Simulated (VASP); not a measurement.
# A VASP study of InAs (LDA): structure first, properties next, part 4 of 5

Aim: relax InAs, then compute properties on the relaxed cell. The start is a cell from a database of measured crystal structures.

VASP 6.6.1, plane waves and PAW; the level of theory is named at each step.

So far. Step 6 (Total and projected DOS (LDA)): The finer mesh and the other smearing move the Fermi level by -0.02 eV from the 7×7×7 run, a small shift, which tests the Fermi level alone. Of the states within 0.3 eV of the Fermi level, the largest shares in the PAW spheres are As p 42 %, In p 10 % and In d 5 %. The rest lies in smaller channels or between the spheres. The relaxed cell has a = 6.031 Å (conventional setting).

### Step 10. Band structure (LDA + SOC)

This step: LDA, spin-orbit coupling; plane waves and PAW (In_d, As) (VASP 6.6.1).

The mesh alone shows little of the dispersion and can miss band extrema, so KPOINTS_OPT adds a path through the symmetry points after the self-consistent cycle. Spin-orbit coupling needs spinors and the noncollinear program, where each band holds one electron.

INCAR

```
SYSTEM = InAs
PREC = Accurate
ENCUT = 400
EDIFF = 1E-06
NELM = 100
ISMEAR = 0
SIGMA = 0.05
LREAL = .FALSE.
ALGO = Normal
GGA = CA
LNONCOLLINEAR = .TRUE.
MAGMOM = 0 0 0 0 0 0
NBANDS = 30
GGA_COMPAT = .FALSE.
LASPH = .TRUE.
LSORBIT = .TRUE.
LORBIT = 11
LWAVE = .FALSE.
LCHARG = .FALSE.
KPAR = 2
```

POSCAR

```
InAs
1.0
    0.0000000000      3.0157287988      3.0157287988
    3.0157287988      0.0000000000      3.0157287988
    3.0157287988      3.0157287988      0.0000000000
In As
1 1
Direct
    0.0000000000      0.0000000000      0.0000000000
    0.2500000000      0.2500000000      0.2500000000
```

KPOINTS

```
Automatic mesh
0
Gamma
5 5 5
0 0 0
```

KPOINTS_OPT

```
Line mode
16
Line-mode
Reciprocal
  0.00000000   0.00000000   0.00000000 GAMMA
  0.50000000   0.00000000   0.50000000 X

  0.50000000   0.00000000   0.50000000 X
  0.50000000   0.25000000   0.75000000 W

  0.50000000   0.25000000   0.75000000 W
  0.37500000   0.37500000   0.75000000 K

  0.37500000   0.37500000   0.75000000 K
  0.00000000   0.00000000   0.00000000 GAMMA

  0.00000000   0.00000000   0.00000000 GAMMA
  0.50000000   0.50000000   0.50000000 L

  0.50000000   0.50000000   0.50000000 L
  0.62500000   0.25000000   0.62500000 U

  0.62500000   0.25000000   0.62500000 U
  0.50000000   0.25000000   0.75000000 W

  0.50000000   0.25000000   0.75000000 W
  0.50000000   0.50000000   0.50000000 L

  0.50000000   0.50000000   0.50000000 L
  0.37500000   0.37500000   0.75000000 K

  0.62500000   0.25000000   0.62500000 U
  0.50000000   0.00000000   0.50000000 X
```

The projector-augmented-wave data sets are In_d and As (LDA family, release 64).

On the command line:

```
$ mpirun -np 2 vasp_ncl
```

What it wrote:

```text
[... set-up lines as in an earlier step ...]
 entering main loop
       N       E                     dE             d eps       ncg     rms          rms(c)
DAV:   1     0.143110398887E+03    0.14311E+03   -0.68036E+03   854   0.111E+03
DAV:   2     0.555110173250E+01   -0.13756E+03   -0.13170E+03   852   0.316E+02
DAV:   3    -0.876259513366E+01   -0.14314E+02   -0.14117E+02  1056   0.117E+02
DAV:   4    -0.932755473142E+01   -0.56496E+00   -0.56385E+00   974   0.242E+01
DAV:   5    -0.935821710655E+01   -0.30662E-01   -0.30659E-01  1254   0.504E+00    0.484E+00
DAV:   6    -0.907310550663E+01    0.28511E+00   -0.31058E-01  1196   0.115E+01    0.267E+00
DAV:   7    -0.903530043514E+01    0.37805E-01   -0.16168E-01  1278   0.342E+00    0.786E-01
DAV:   8    -0.903181884118E+01    0.34816E-02   -0.13480E-02  1260   0.150E+00    0.558E-01
DAV:   9    -0.903124097103E+01    0.57787E-03   -0.16104E-03  1178   0.301E-01    0.192E-01
DAV:  10    -0.903117875640E+01    0.62215E-04   -0.54362E-04  1196   0.497E-01    0.861E-02
DAV:  11    -0.903116140570E+01    0.17351E-04   -0.81663E-05  1190   0.178E-01    0.239E-02
DAV:  12    -0.903116366821E+01   -0.22625E-05   -0.18247E-05  1226   0.444E-02    0.173E-02
DAV:  13    -0.903116315215E+01    0.51605E-06   -0.64644E-07   696   0.102E-02
   1 F= -.90311632E+01 E0= -.90309375E+01  d E =-.451352E-03  mag=     0.0000     0.0000    -0.0000
 Start KPOINTS_OPT (optional k-point list driver)
k-point batch [1-14\160]
       N       E                     dE             ncg
DAV:   1     0.777329409054E+03   -0.18318E+04      840
DAV:   2    -0.114167368148E+04   -0.19190E+04      870
DAV:   3    -0.135213802910E+04   -0.21046E+03     1084
DAV:   4    -0.136026706340E+04   -0.81290E+01     1020
DAV:   5    -0.136067996956E+04   -0.41291E+00     1320
DAV:   6    -0.136068435928E+04   -0.43897E-02     1078
DAV:   7    -0.136068456017E+04   -0.20090E-03     1262
DAV:   8    -0.136068456445E+04   -0.42802E-05     1050
DAV:   9    -0.136068456459E+04   -0.13340E-06      684
[...]
k-point batch [155-160\160]
       N       E                     dE             ncg
DAV:   1     0.447531292059E+04   -0.29191E+04      360
DAV:   2     0.366817082142E+04   -0.80714E+03      360
DAV:   3     0.358593597757E+04   -0.82235E+02      496
DAV:   4     0.358323437428E+04   -0.27016E+01      480
DAV:   5     0.358309357637E+04   -0.14080E+00      582
DAV:   6     0.358309214096E+04   -0.14354E-02      520
DAV:   7     0.358309207273E+04   -0.68229E-04      528
DAV:   8     0.358309207140E+04   -0.13330E-05      472
DAV:   9     0.358309207136E+04   -0.45693E-07      348
```

Run time: 81 s. Hardware: 2 MPI ranks of Intel Xeon 6975P-C (Granite Rapids), shared host; peak memory 0.44 GiB; 1.9 min of CPU time.

Parts of OUTCAR (step 10):

```text
   k-points           NKPTS =     14   k-points in BZ     NKDIM =     14   number of bands    NBANDS=     30

   NELECT =      18.0000    total number of electrons

 E-fermi :   4.5508

 k-point     1 :       0.0000    0.0000    0.0000
  band No.  band energies     occupation
    ...
     12      -7.5300      1.00000
     13       4.0732      1.00000
     14       4.0732      1.00000
     15       4.1946      1.00000
     16       4.1946      1.00000
     17       4.5508      0.50000
     18       4.5508      0.50000
     19       4.5508      0.50000
     20       4.5508      0.50000
     21       7.9289      0.00000
    ...

  Total        0.0456256      0.0456256      0.0456256     -0.0000000      0.0000000     -0.0000000
  in kB        1.3326393      1.3326393      1.3326393     -0.0000000      0.0000000     -0.0000000
  external PRESSURE =       1.3326393 kB  Pullay stress =       0.0000000 kB

  FREE ENERGIE OF THE ION-ELECTRON SYSTEM (eV)
  ---------------------------------------------------
  free  energy   TOTEN  =        -9.0311631522 eV

  energy  without entropy=       -9.0307118005  energy(sigma->0) =       -9.03093748

 Spin-Orbit-Coupling matrix elements
 Ion:    1  E_soc:     -0.0771529
 Ion:    2  E_soc:     -0.0283381

 magnetization (x)
# of ion       s       p       d       tot
------------------------------------------
    1       -0.000   0.000  -0.000  -0.000
    2       -0.000  -0.000   0.000  -0.000
--------------------------------------------------
tot         -0.000   0.000  -0.000  -0.000

 magnetization (y)
# of ion       s       p       d       tot
------------------------------------------
    1        0.000   0.000  -0.000   0.000
    2       -0.000  -0.000  -0.000  -0.000
--------------------------------------------------
tot          0.000   0.000  -0.000   0.000

 magnetization (z)
# of ion       s       p       d       tot
------------------------------------------
    1       -0.000  -0.000  -0.000  -0.000
    2       -0.000   0.000   0.000   0.000
--------------------------------------------------
tot         -0.000   0.000  -0.000  -0.000

[... 7 parts as in an earlier step ...]

[... 10 further parts left out ...]
```

LASPH is switched on together with spin-orbit coupling, so the change from the scalar run holds both.

Numbers from this step:

| Item | Value |
| --- | --- |
| bands | 30 |
| irreducible k-points | 14 |
| free energy (TOTEN) | -9.031 eV |
| energy at zero smearing | -9.031 eV |
| Fermi energy | 4.551 eV |
| pressure | 0.1333 GPa |

On-site spin-orbit energy by atom:

| atom | on-site spin-orbit energy (eV) |
| --- | --- |
| In1 | -0.0772 |
| As2 | -0.0283 |

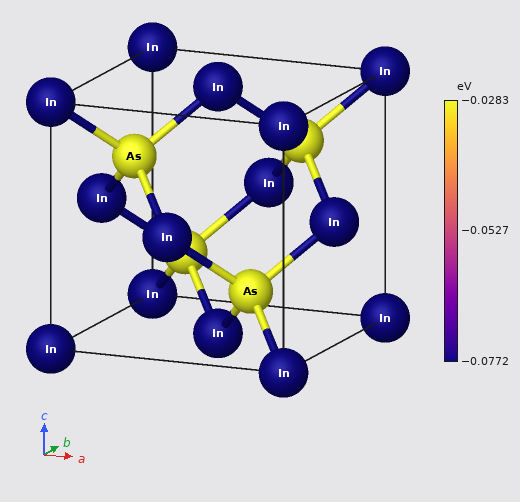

Atoms coloured by on-site spin-orbit energy. Bonds to atoms that aren't drawn are left out. Some periodic images of atoms are drawn too.

Electronic bands along the path, in eV, zero at the Fermi level; # counts the bands kept:

| point | #3 | #4 | #5 | #6 | #7 | #8 | #9 | #10 |
| --- | --- | --- | --- | --- | --- | --- | --- | --- |
| Γ | -0.36 | -0.36 | 0.00 | 0.00 | 0.00 | 0.00 | 3.38 | 3.38 |
| X | -2.50 | -2.50 | -2.50 | -2.50 | 1.28 | 1.28 | 1.83 | 1.83 |
| W | -3.20 | -3.14 | -3.10 | -3.01 | 3.93 | 4.08 | 4.12 | 4.12 |
| K | -3.49 | -3.47 | -2.12 | -2.11 | 1.86 | 1.86 | 4.04 | 4.10 |
| Γ | -0.36 | -0.36 | 0.00 | 0.00 | 0.00 | 0.00 | 3.38 | 3.38 |
| L | -1.26 | -1.26 | -1.01 | -1.01 | 0.69 | 0.69 | 4.39 | 4.39 |
| U | -3.49 | -3.47 | -2.12 | -2.11 | 1.86 | 1.86 | 4.04 | 4.10 |
| W | -3.20 | -3.14 | -3.10 | -3.01 | 3.93 | 4.08 | 4.12 | 4.12 |
| L | -1.26 | -1.26 | -1.01 | -1.01 | 0.69 | 0.69 | 4.39 | 4.39 |
| K | -3.49 | -3.47 | -2.12 | -2.11 | 1.86 | 1.86 | 4.04 | 4.10 |
| jump to U | -3.49 | -3.47 | -2.12 | -2.11 | 1.86 | 1.86 | 4.04 | 4.10 |
| X | -2.50 | -2.50 | -2.50 | -2.50 | 1.28 | 1.28 | 1.83 | 1.83 |

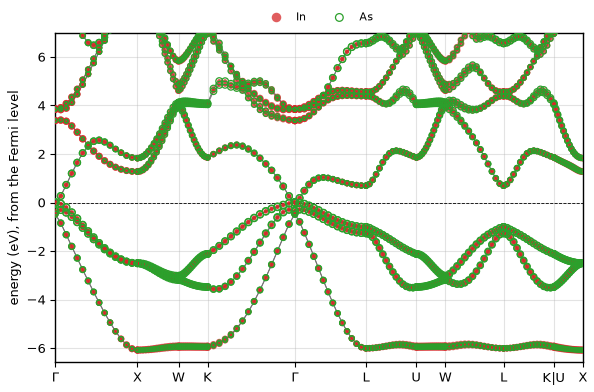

Electronic bands along the path; dots are coloured as in the legend, and their area grows with the weight.

There is no gap at this level: valence and conduction bands touch or overlap by little.

### Step 11. Starting orbitals for the hybrid

This step: LDA; plane waves and PAW (In_d, As) (VASP 6.6.1).

A hybrid converges badly from random orbitals, so a cheap semilocal run writes a WAVECAR on the same mesh first.

INCAR

```
SYSTEM = InAs
PREC = Accurate
ENCUT = 400
EDIFF = 1E-05
NELM = 100
ISMEAR = 0
SIGMA = 0.05
LREAL = .FALSE.
ALGO = Normal
GGA = CA
NBANDS = 15
LORBIT = 11
LWAVE = .TRUE.
LCHARG = .FALSE.
KPAR = 2
```

POSCAR is that of step 10.

KPOINTS

```
Automatic mesh
0
Gamma
4 4 4
0 0 0
```

On the command line:

```
$ mpirun -np 2 vasp_std
```

What it wrote:

```text
[... set-up lines as in an earlier step ...]
 entering main loop
       N       E                     dE             d eps       ncg     rms          rms(c)
DAV:   1     0.110220384913E+03    0.11022E+03   -0.75662E+03   240   0.109E+03
DAV:   2    -0.176412492487E+01   -0.11198E+03   -0.10830E+03   261   0.284E+02
DAV:   3    -0.901890455151E+01   -0.72548E+01   -0.72113E+01   282   0.769E+01
DAV:   4    -0.922499072521E+01   -0.20609E+00   -0.20599E+00   313   0.140E+01
DAV:   5    -0.922955719234E+01   -0.45665E-02   -0.45663E-02   356   0.166E+00    0.476E+00
DAV:   6    -0.892987502583E+01    0.29968E+00   -0.44617E-01   383   0.116E+01    0.264E+00
DAV:   7    -0.888753162730E+01    0.42343E-01   -0.12065E-01   334   0.310E+00    0.719E-01
DAV:   8    -0.888391602801E+01    0.36156E-02   -0.12160E-02   325   0.129E+00    0.229E-01
DAV:   9    -0.888382424798E+01    0.91780E-04   -0.76866E-04   275   0.218E-01    0.143E-01
DAV:  10    -0.888385302373E+01   -0.28776E-04   -0.11683E-04   363   0.197E-01    0.604E-02
DAV:  11    -0.888385682866E+01   -0.38049E-05   -0.32838E-05   282   0.109E-01
   1 F= -.88838568E+01 E0= -.88832542E+01  d E =-.120517E-02
 writing wavefunctions
```

The job ended after 2.6 s (2 MPI ranks; peak memory 0.24 GiB; 2.9 s of CPU time).

OUTCAR, selected parts (step 11):

```text
   k-points           NKPTS =      8   k-points in BZ     NKDIM =      8   number of bands    NBANDS=     15

   NELECT =      18.0000    total number of electrons

 E-fermi :   4.4752

 k-point     1 :       0.0000    0.0000    0.0000
  band No.  band energies     occupation
    ...
      6      -7.5066      2.00000
      7       4.0870      2.00000
      8       4.4599      1.33334
      9       4.4599      1.33334
     10       4.4599      1.33333
     11       8.2531      0.00000
     12       8.2531      0.00000
     13       8.2531      0.00000
     14      11.7336      0.00000
     15      14.1710      0.00000

  Total        0.1773314      0.1773314      0.1773314      0.0000000      0.0000000      0.0000000
  in kB        5.1795197      5.1795197      5.1795197      0.0000000      0.0000000      0.0000000
  external PRESSURE =       5.1795197 kB  Pullay stress =       0.0000000 kB

 POSITION                                       TOTAL-FORCE (eV/Angst)
 -----------------------------------------------------------------------------------
      0.00000      0.00000      0.00000         0.000000      0.000000      0.000000
      1.50786      1.50786      1.50786        -0.000000     -0.000000     -0.000000
 -----------------------------------------------------------------------------------
    total drift:                                0.000000      0.000000      0.000000

  FREE ENERGIE OF THE ION-ELECTRON SYSTEM (eV)
  ---------------------------------------------------
  free  energy   TOTEN  =        -8.8838568287 eV

  energy  without entropy=       -8.8826516543  energy(sigma->0) =       -8.88325424

[... 6 parts as in an earlier step ...]

[... 10 further parts left out ...]
```

Numbers from this step:

- SCF cycles: 11
- bands: 15
- irreducible k-points: 8
- free energy (TOTEN): -8.884 eV
- energy at zero smearing: -8.883 eV
- Fermi energy: 4.475 eV
- pressure: 0.5180 GPa

The run ends at a pressure of 0.52 GPa.

### Step 12. Band structure (HSE06)

This step: HSE06; plane waves and PAW (In_d, As) (VASP 6.6.1).

HSE06 mixes in a quarter of exact exchange at short range, at far higher cost; in semiconductors this cures much of the gap error, while metals seldom gain.

INCAR

```
SYSTEM = InAs
PREC = Accurate
ENCUT = 400
EDIFF = 1E-06
NELM = 100
ISMEAR = 0
SIGMA = 0.05
LREAL = .FALSE.
ALGO = Normal
LHFCALC = .TRUE.
AEXX = 0.25
GGA = PE
HFSCREEN = 0.2
LASPH = .TRUE.
NBANDS = 15
PRECFOCK = Fast
LORBIT = 11
LWAVE = .FALSE.
LCHARG = .FALSE.
KPAR = 2
```

POSCAR is that of step 11.

KPOINTS is that of step 11.

Changes to KPOINTS_OPT since step 10:

```diff
@@ -1,3 +1,3 @@
 Line mode
-16
+6
 Line-mode
```

The run starts from files that an earlier step left in the folder.

On the command line:

```
$ mpirun -np 2 vasp_std
```

What it wrote:

```text
[banner, memory and clock lines left out]
running    2 mpi-ranks, on    1 nodes
 distrk:  each k-point on    1 cores,    2 groups
 distr:  one band on    1 cores,    1 groups

 POSCAR found type information on POSCAR InAs
 POSCAR found :  2 types and       2 ions
|                                                                             |
|               ----> ADVICE to this user running VASP <----                  |
|                                                                             |
|     You enforced a specific xc type in the INCAR file but a different       |
|     [... a line on the potential file left out ...]
|     I HOPE YOU KNOW WHAT YOU ARE DOING!                                     |
|                                                                             |

 LDA part: xc-table for (Slater+PW92), standard interpolation
 found WAVECAR, reading the header
 POSCAR, INCAR and KPOINTS ok, starting setup
 FFT: planning ... GRIDC
 FFT: planning ... GRID_SOFT
 FFT: planning ... GRID
 reading WAVECAR
 the WAVECAR file was read successfully
 initial charge from wavefunction
 entering main loop
       N       E                     dE             d eps       ncg     rms          rms(c)
DAV:   1    -0.914461741594E+01   -0.91446E+01   -0.11665E+00   296   0.174E+01    0.350E+00
DAV:   2    -0.915484258737E+01   -0.10225E-01   -0.79093E-02   329   0.314E+00    0.438E+00
DAV:   3    -0.915100543073E+01    0.38372E-02   -0.69020E-03   333   0.139E+00    0.304E+00
DAV:   4    -0.914992042088E+01    0.10850E-02   -0.12653E-03   357   0.496E-01    0.199E+00
DAV:   5    -0.914966224879E+01    0.25817E-03   -0.28711E-04   290   0.197E-01    0.123E+00
DAV:   6    -0.914959441966E+01    0.67829E-04   -0.58332E-05   291   0.896E-02    0.750E-01
DAV:   7    -0.914957286400E+01    0.21556E-04   -0.12070E-05   268   0.426E-02    0.451E-01
DAV:   8    -0.914956699341E+01    0.58706E-05   -0.44301E-06   261   0.218E-02    0.272E-01
DAV:   9    -0.914956636140E+01    0.63201E-06   -0.16651E-06   275   0.114E-02
   1 F= -.91495664E+01 E0= -.91495664E+01  d E =-.101022E-17
 Start KPOINTS_OPT (optional k-point list driver)
k-point batch [1-8\60]
       N       E                     dE             ncg
DAV:   1     0.163548784974E+03   -0.26520E+04      240
DAV:   3    -0.980303340172E+03   -0.80293E+02      331
DAV:   4    -0.982880391929E+03   -0.25771E+01      304
DAV:   5    -0.982959717501E+03   -0.79326E-01      393
DAV:   6    -0.982961431414E+03   -0.17139E-02      354
DAV:   7    -0.982961460975E+03   -0.29561E-04      372
DAV:   8    -0.982961461280E+03   -0.30427E-06      281
[...]
k-point batch [57-60\60]
       N       E                     dE             ncg
DAV:   1     0.215532517365E+04   -0.21795E+04      120
DAV:   2     0.166574028711E+04   -0.48958E+03      120
DAV:   3     0.162850569788E+04   -0.37235E+02      176
DAV:   4     0.162742858190E+04   -0.10771E+01      163
DAV:   5     0.162740087524E+04   -0.27707E-01      169
DAV:   6     0.162739890260E+04   -0.19726E-02      208
DAV:   7     0.162739887864E+04   -0.23962E-04      169
DAV:   8     0.162739887833E+04   -0.30163E-06      144
```

The job ended after 3.2 min (2 MPI ranks; peak memory 0.49 GiB).

From OUTCAR (step 12):

```text
   k-points           NKPTS =      8   k-points in BZ     NKDIM =     64   number of bands    NBANDS=     15

   NELECT =      18.0000    total number of electrons

  exchange ACFDT corr.  =         0.00000000  see jH, gK, PRB 81, 115126

 E-fermi :   4.5969

 k-point     1 :       0.0000    0.0000    0.0000
  band No.  band energies     occupation
    ...
      5     -11.7710      2.00000
      6      -8.7675      2.00000
      7       4.3019      2.00000
      8       4.3019      2.00000
      9       4.3019      2.00000
     10       4.9356      0.00000
     11       9.0076      0.00000
     12       9.0076      0.00000
     13       9.0076      0.00000
     14      12.8320      0.00000
    ...

 POSITION                                       TOTAL-FORCE (eV/Angst)
 -----------------------------------------------------------------------------------
      0.00000      0.00000      0.00000         0.000000      0.000000      0.000000
      1.50786      1.50786      1.50786        -0.000000     -0.000000     -0.000000
 -----------------------------------------------------------------------------------
    total drift:                                0.000065      0.000066      0.000053

  FREE ENERGIE OF THE ION-ELECTRON SYSTEM (eV)
  ---------------------------------------------------
  free  energy   TOTEN  =        -9.1495663614 eV

  energy  without entropy=       -9.1495663614  energy(sigma->0) =       -9.14956636

[... 7 parts as in an earlier step ...]

[... 9 further parts left out ...]
```

The k-mesh is coarse for exact exchange; levels may shift by about 0.1 eV on a finer one. The PAW data sets were made with LDA, a small mismatch for this functional.

This step gave:

```
SCF cycles                        : 9
free energy (TOTEN)               : -9.150 eV
Fermi energy                      : 4.597 eV
metallic                          : no
least gap on mesh and path        : 0.6334 eV
least direct gap on mesh and path : 0.6334 eV
valence top at k                  : 0, 0, 0
conduction bottom at k            : 0, 0, 0
least direct gap at k             : 0, 0, 0
```

The electronic bands at the labelled points (eV, zero at the valence-band top; v1 is the highest filled band, c1 the lowest empty one):

| point | v3 | v2 | v1 | c1 | c2 | c3 | c4 |
| --- | --- | --- | --- | --- | --- | --- | --- |
| Γ | 0.00 | 0.00 | 0.00 | 0.63 | 4.71 | 4.71 | 4.71 |
| X | -6.34 | -2.54 | -2.54 | 2.14 | 2.77 | 10.40 | 10.57 |
| W | -6.17 | -3.22 | -3.11 | 5.01 | 5.21 | 5.94 | 6.88 |
| K | -6.18 | -3.56 | -2.13 | 2.79 | 5.15 | 8.37 | 8.48 |
| Γ | 0.00 | 0.00 | 0.00 | 0.63 | 4.71 | 4.71 | 4.71 |
| L | -6.28 | -1.08 | -1.08 | 1.72 | 5.49 | 5.49 | 7.75 |
| U | -6.18 | -3.56 | -2.13 | 2.79 | 5.15 | 8.37 | 8.48 |
| W | -6.17 | -3.22 | -3.11 | 5.01 | 5.21 | 5.94 | 6.88 |
| L | -6.28 | -1.08 | -1.08 | 1.72 | 5.49 | 5.49 | 7.75 |
| K | -6.18 | -3.56 | -2.13 | 2.79 | 5.15 | 8.37 | 8.48 |
| jump to U | -6.18 | -3.56 | -2.13 | 2.79 | 5.15 | 8.37 | 8.48 |
| X | -6.34 | -2.54 | -2.54 | 2.14 | 2.77 | 10.40 | 10.57 |

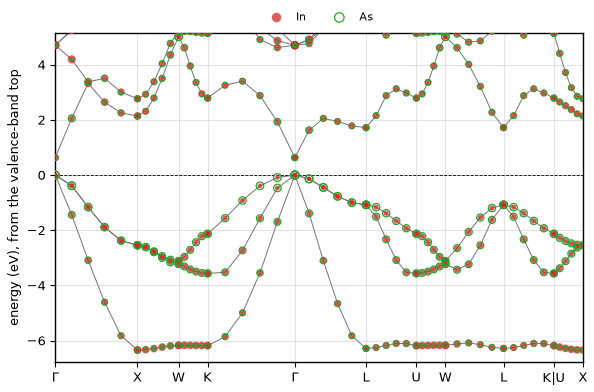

Electronic bands along the path; dots are coloured as in the legend, and their area grows with the weight.

The gap is 0.63 eV, direct at Γ.

(Part 4 of 5 ends here.)

[Lines on the potential files, build, host, timing and source positions are cut from VASP's logs without a mark.]

[Logs are printed without paths, hosts, clocks, repeated set-up lines and the standing remarks that a program may print on its own settings, such as how far it seeks lower states.]

[Hosts, paths, dates, database ids (printed as entryN), source tags and the programs' standing remarks are cut or masked in the printed files.]

[A measured line is paired with the nearest computed mode of its activity, which favours agreement.]

[In band tables of VASP the shares of atoms and orbitals are scaled to a sum of 1 inside the atoms' spheres.]
